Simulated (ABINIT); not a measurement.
**Y: geometry relaxation (part 1 of 3)**

System: Y (P6₃/mmc, 2 atoms in the cell).
Method: Kohn-Sham DFT of a periodic cell, PBE, JTH PAW PBE v2.0, no spin polarisation (ABINIT 10.8.3).

The structure derives from an entry of the Crystallography Open Database.

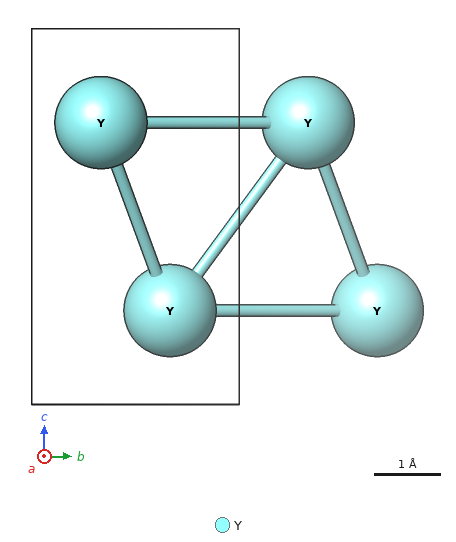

The starting structure (ball-and-stick view of the cell of the calculation, repeated 1 × 2 × 1, along the a axis). An atom can appear more than once, as a periodic image. Near neighbours in the periodic cell (some may lie outside the picture): Y has 12 Y at 3.56 to 3.65 Å.

## The input
```
# Pseudopotentials
pp_dirpath "./"
pseudos "Y.GGA_PBE-JTH.xml"

# Structure
acell 6.892587067 6.892587067 10.8292645298
rprim
     1.0000000000     0.0000000000     0.0000000000
    -0.5000000000     0.8660254038     0.0000000000
     0.0000000000     0.0000000000     1.0000000000
ntypat 1
znucl 39
natom 2
typat 1 1
chkprim 0
chksymtnons 0
tolsym 1.0e-6
xred
            2/3            1/3            3/4
            1/3            2/3            1/4

# Plane-wave basis
ecut 16.0
pawecutdg 32.0
pawxcdev 0
ecutsm 0.5

# k points
kptopt 1
ngkpt 6 6 4
nshiftk 1
shiftk 0.0 0.0 0.0

# Exchange and correlation
ixc 11

# Bands and occupations
nband 15
occopt 3
tsmear 0.05 eV

# SCF cycle
nstep 80
tolvrs 1.0e-10

# Output
iomode 3
prteig 0
prtebands 0
prtwf 0
prtden 0

# Relaxation
ionmov 2
optcell 2
ntime 50
tolmxf 2.0e-5
dilatmx 1.08
```

Machine: 1 thread of Intel Xeon (Granite Rapids), 32 GiB of memory available, shared host.

Launched with:
```bash
abinit run.abi > log 2>&1
```

## What the program printed
```
.Version 10.8.3 of ABINIT
 Symmetries : space group P6_3/m m c (#194); Bravais hP (primitive hexag.)
================================================================================
 Values of the parameters that define the memory need of the present run
     intxc =       0    ionmov =       2      iscf =      17    lmnmax =      18
     lnmax =       6     mgfft =      45  mpssoang =       3    mqgrid =    3001
     natom =       2  nloc_mem =       2    nspden =       1   nspinor =       1
    nsppol =       1      nsym =      24    n1xccc =       1    ntypat =       1
    occopt =       3   xclevel =       2
       mpw =        1743          nfft =       40500          nkpt =          21
 PAW method is used; the additional fine FFT grid is defined by:
   mgfftf=        60    nfftf =     96000
================================================================================
================================================================================

--------------------------------------------------------------------------------
------------- Echo of variables that govern the present computation ------------
--------------------------------------------------------------------------------
 -outvars: echo values of preprocessed input variables --------
            acell      6.8925870670E+00  6.8925870670E+00  1.0829264530E+01 Bohr
              amu      8.89058500E+01
          chkprim           0
      chksymtnons           0
          dilatmx      1.08000000E+00
             ecut      1.60000000E+01 Hartree
           ecutsm      5.00000000E-01 Hartree
           ionmov           2
              ixc          11
         kptrlatt        6    0    0      0    6    0      0    0    4
          kptrlen      4.13555224E+01
            natom           2
            nband          15
            ngfft          30      30      45
          ngfftdg          40      40      60
             nkpt          21
            nstep          80
             nsym          24
            ntime          50
           ntypat           1
           occopt           3
          optcell           2
        pawecutdg      3.20000000E+01 Hartree
         pawxcdev           0
           prtden           0
        prtebands           0
           prteig           0
            prtwf           0
            rprim      1.0000000000E+00  0.0000000000E+00  0.0000000000E+00
                      -5.0000000000E-01  8.6602540380E-01  0.0000000000E+00
                       0.0000000000E+00  0.0000000000E+00  1.0000000000E+00
          spgroup         194
           tolmxf      2.00000000E-05
           tolsym      1.00000000E-06
           tolvrs      1.00000000E-10
           tsmear      1.83746611E-03 Hartree
            typat      1  1
           useylm           1
           xangst      1.8236999988E+00  1.0529136852E+00  4.2979499971E+00
                      -3.4959941185E-17  2.1058273705E+00  1.4326499990E+00
            xcart      3.4462935335E+00  1.9897184993E+00  8.1219483973E+00
                      -6.6064714218E-17  3.9794369986E+00  2.7073161324E+00
             xred      6.6666666667E-01  3.3333333333E-01  7.5000000000E-01
                       3.3333333333E-01  6.6666666667E-01  2.5000000000E-01
            znucl       39.00000

================================================================================

 chkinp: Checking input parameters for consistency.

================================================================================
== DATASET  1 ==================================================================

--- !DatasetInfo
iteration_state: {dtset: 1, }
dimensions: {natom: 2, nkpt: 21, mband: 15, nsppol: 1, nspinor: 1, nspden: 1, mpw: 1743, }
cutoff_energies: {ecut:  16.0, pawecutdg:  32.0, }
electrons: {nelect:   2.20000000E+01, charge:   0.00000000E+00, occopt:   3.00000000E+00, tsmear:   1.83746611E-03, }
meta: {optdriver: 0, ionmov: 2, optcell: 2, iscf: 17, paral_kgb: 0, }
...

 Exchange-correlation functional for the present dataset will be:
  GGA: Perdew-Burke-Ernzerhof functional - ixc=11
  J.P.Perdew, K.Burke, M.Ernzerhof, PRL 77, 3865 (1996)

 Real(R)+Recip(G) space primitive vectors, cartesian coordinates (Bohr,Bohr^-1):
 R(1)=  6.8925871  0.0000000  0.0000000  G(1)=  0.1450834  0.0837639  0.0000000
 R(2)= -3.4462935  5.9691555  0.0000000  G(2)=  0.0000000  0.1675279  0.0000000
 R(3)=  0.0000000  0.0000000 10.8292645  G(3)=  0.0000000  0.0000000  0.0923424
 Unit cell volume ucvol=  4.4554761E+02 bohr^3
 Angles (23,13,12)=  9.00000000E+01  9.00000000E+01  1.20000000E+02 degrees

 Coarse grid specifications (used for wave-functions):

 getcut: wavevector=  0.0000  0.0000  0.0000  ngfft=  30  30  45
         ecut(hartree)=     18.662   => boxcut(ratio)=   2.08932

 Fine grid specifications (used for densities):

 getcut: wavevector=  0.0000  0.0000  0.0000  ngfft=  40  40  60
         ecut(hartree)=     37.325   => boxcut(ratio)=   2.01460

--- Pseudopotential description ------------------------------------------------
- pspini: atom type   1  psp file is ./Y.GGA_PBE-JTH.xml
 Pseudopotential format is: paw10
 basis_size (lnmax)=  6 (lmn_size= 18), orbitals=   0   0   1   1   2   2
 Spheres core radius: rc_sph= 2.22006614
 Shapefunction is BESSEL type: shapef(r,l)=aa(1,l)*jl(q(1,l)*r)+aa(2,l)*jl(q(2,l)*r)
 Radius for shape functions =  1.86063522
 Compensation charge density is not taken into account in XC energy/potential

   6.63659257E+02                                ecore*ucvol(ha*bohr**3)
--------------------------------------------------------------------------------

================================================================================

=== [ionmov= 2] Broyden-Fletcher-Goldfarb-Shanno method (forces)
================================================================================

--- Iteration: ( 1/50) Internal Cycle: (1/1)
--------------------------------------------------------------------------------

---SELF-CONSISTENT-FIELD CONVERGENCE--------------------------------------------

--- !BeginCycle
iteration_state: {dtset: 1, itime: 1, icycle: 1, }
solver: {iscf: 17, nstep: 80, nline: 4, wfoptalg: 10, }
tolerances: {tolvrs: 1.00E-10, }
...

     iter   Etot(hartree)      deltaE(h)  residm     nres2
 ETOT  1  -77.288920030314    -7.729E+01 2.693E-01 1.258E+00
 ETOT  2  -77.425309776402    -1.364E-01 6.217E-03 2.703E-01
 ETOT  3  -77.425335386248    -2.561E-05 2.247E-03 8.336E-02
 ETOT  4  -77.425323836054     1.155E-05 1.180E-03 3.125E-03
 ETOT  5  -77.425324649372    -8.133E-07 2.419E-04 2.688E-05
 ETOT  6  -77.425324694331    -4.496E-08 2.053E-04 3.707E-06
 ETOT  7  -77.425324696083    -1.752E-09 4.220E-05 1.387E-07
 ETOT  8  -77.425324697060    -9.773E-10 5.006E-05 1.321E-08
 ETOT  9  -77.425324697047     1.305E-11 9.490E-06 1.257E-09
 ETOT 10  -77.425324697048    -7.248E-13 3.847E-05 1.156E-10
 ETOT 11  -77.425324697049    -7.105E-13 4.520E-06 6.979E-13

 At SCF step   11       nres2   =  6.98E-13 < tolvrs=  1.00E-10 =>converged.

 Cartesian components of stress tensor (hartree/bohr^3)
  sigma(1 1)= -8.80976377E-06  sigma(3 2)=  0.00000000E+00
  sigma(2 2)= -8.80976389E-06  sigma(3 1)=  0.00000000E+00
  sigma(3 3)=  2.38124379E-05  sigma(2 1)=  0.00000000E+00

--- !ResultsGS
iteration_state: {dtset: 1, itime: 1, icycle: 1, }
comment   : Summary of ground state results
lattice_vectors:
- [  6.8925871,   0.0000000,   0.0000000, ]
- [ -3.4462935,   5.9691555,   0.0000000, ]
- [  0.0000000,   0.0000000,  10.8292645, ]
lattice_lengths: [   6.89259,    6.89259,   10.82926, ]
lattice_angles: [ 90.000,  90.000, 120.000, ] # degrees, (23, 13, 12)
lattice_volume:   4.4554761E+02
convergence: {deltae: -7.105E-13, res2:  6.979E-13, residm:  4.520E-06, diffor: null, }
etotal    :  -7.74253247E+01
entropy   :   0.00000000E+00
fermie    :   2.75570064E-01
cartesian_stress_tensor: # hartree/bohr^3
- [ -8.80976377E-06,   0.00000000E+00,   0.00000000E+00, ]
- [  0.00000000E+00,  -8.80976389E-06,   0.00000000E+00, ]
- [  0.00000000E+00,   0.00000000E+00,   2.38124379E-05, ]
pressure_GPa:  -6.0734E-02
xred      :
- [  6.6667E-01,   3.3333E-01,   7.5000E-01,  Y]
- [  3.3333E-01,   6.6667E-01,   2.5000E-01,  Y]
cartesian_forces: # hartree/bohr
- [ -3.90658137E-29,  -2.25546581E-29,  -0.00000000E+00, ]
- [  3.90658137E-29,   2.25546581E-29,  -0.00000000E+00, ]
force_length_stats: {min:   4.51093161E-29, max:   4.51093161E-29, mean:   4.51093161E-29, }
...

 Integrated electronic density in atomic spheres:
 ------------------------------------------------
 Atom  Sphere_radius  Integrated_density
    1        2.22007          8.04921353
    2        2.22007          8.04921353

---OUTPUT-----------------------------------------------------------------------

 Cartesian coordinates (xcart) [bohr]
  3.44629353350000E+00  1.98971849930844E+00  8.12194839735000E+00
 -6.60647142177358E-17  3.97943699861689E+00  2.70731613245000E+00
 Reduced coordinates (xred)
  6.66666666666667E-01  3.33333333333333E-01  7.50000000000000E-01
  3.33333333333333E-01  6.66666666666667E-01  2.50000000000000E-01
 Cartesian forces (fcart) [Ha/bohr]; max,rms= 3.90658E-29 2.60439E-29 (free atoms)
 -3.90658137065269E-29 -2.25546580591698E-29 -0.00000000000000E+00
  3.90658137065269E-29  2.25546580591698E-29 -0.00000000000000E+00
 Gradient of E wrt nuclear positions in reduced coordinates (gred)
  2.69264522315439E-28 -3.19619360362878E-44  0.00000000000000E+00
 -2.69264522315439E-28  3.19619360362878E-44 -0.00000000000000E+00
 Scale of Primitive Cell (acell) [bohr]
  6.89258706700000E+00  6.89258706700000E+00  1.08292645298000E+01
 Real space primitive translations (rprimd) [bohr]
  6.89258706700000E+00  0.00000000000000E+00  0.00000000000000E+00
 -3.44629353350000E+00  5.96915549792533E+00  0.00000000000000E+00
  0.00000000000000E+00  0.00000000000000E+00  1.08292645298000E+01
 Unitary Cell Volume (ucvol) [Bohr^3]=  4.45547607372896E+02
 Angles (23,13,12)= [degrees]
  9.00000000000000E+01  9.00000000000000E+01  1.19999999999554E+02
 Lengths [Bohr]
  6.89258706700000E+00  6.89258706709289E+00  1.08292645298000E+01
 Stress tensor in cartesian coordinates (strten) [Ha/bohr^3]
 -8.80976377237762E-06  0.00000000000000E+00  0.00000000000000E+00
  0.00000000000000E+00 -8.80976389220755E-06  0.00000000000000E+00
  0.00000000000000E+00  0.00000000000000E+00  2.38124378912755E-05
 Total energy (etotal) [Ha]= -7.74253246970486E+01

--- Iteration: ( 2/50) Internal Cycle: (1/1)
--------------------------------------------------------------------------------

---SELF-CONSISTENT-FIELD CONVERGENCE--------------------------------------------

--- !BeginCycle
iteration_state: {dtset: 1, itime: 2, icycle: 1, }
solver: {iscf: 17, nstep: 80, nline: 4, wfoptalg: 10, }
tolerances: {tolvrs: 1.00E-10, }
...

     iter   Etot(hartree)      deltaE(h)  residm     nres2
 ETOT  1  -77.425337949637    -7.743E+01 2.934E-06 8.034E-04
 ETOT  2  -77.425334730583     3.219E-06 2.934E-06 5.106E-05
 ETOT  3  -77.425334545758     1.848E-07 1.610E-05 2.087E-06
 ETOT  4  -77.425334547346    -1.588E-09 2.627E-06 4.485E-08
 ETOT  5  -77.425334547378    -3.197E-11 1.345E-05 1.328E-09
 ETOT  6  -77.425334547378     1.705E-13 2.168E-06 8.122E-11

 At SCF step    6       nres2   =  8.12E-11 < tolvrs=  1.00E-10 =>converged.

 Cartesian components of stress tensor (hartree/bohr^3)
  sigma(1 1)= -8.39850786E-06  sigma(3 2)=  0.00000000E+00
  sigma(2 2)= -8.39850798E-06  sigma(3 1)=  0.00000000E+00
  sigma(3 3)=  2.21746699E-05  sigma(2 1)=  0.00000000E+00

--- !ResultsGS
iteration_state: {dtset: 1, itime: 2, icycle: 1, }
comment   : Summary of ground state results
lattice_vectors:
- [  6.8944087,   0.0000000,   0.0000000, ]
- [ -3.4472044,   5.9707331,   0.0000000, ]
- [  0.0000000,   0.0000000,  10.8215284, ]
lattice_lengths: [   6.89441,    6.89441,   10.82153, ]
lattice_angles: [ 90.000,  90.000, 120.000, ] # degrees, (23, 13, 12)
lattice_volume:   4.4546469E+02
convergence: {deltae:  1.705E-13, res2:  8.122E-11, residm:  2.168E-06, diffor: null, }
etotal    :  -7.74253345E+01
entropy   :   0.00000000E+00
fermie    :   2.75615578E-01
cartesian_stress_tensor: # hartree/bohr^3
- [ -8.39850786E-06,   0.00000000E+00,   0.00000000E+00, ]
- [  0.00000000E+00,  -8.39850798E-06,   0.00000000E+00, ]
- [  0.00000000E+00,   0.00000000E+00,   2.21746699E-05, ]
pressure_GPa:  -5.2739E-02
xred      :
- [  6.6667E-01,   3.3333E-01,   7.5000E-01,  Y]
- [  3.3333E-01,   6.6667E-01,   2.5000E-01,  Y]
cartesian_forces: # hartree/bohr
- [ -1.95277458E-29,  -1.12743493E-29,   1.94392973E-31, ]
- [  1.95277458E-29,   1.12743493E-29,  -1.94392973E-31, ]
force_length_stats: {min:   2.25495365E-29, max:   2.25495365E-29, mean:   2.25495365E-29, }
...

 Integrated electronic density in atomic spheres:
 ------------------------------------------------
 Atom  Sphere_radius  Integrated_density
    1        2.22007          8.05301219
    2        2.22007          8.05301219

---OUTPUT-----------------------------------------------------------------------
```
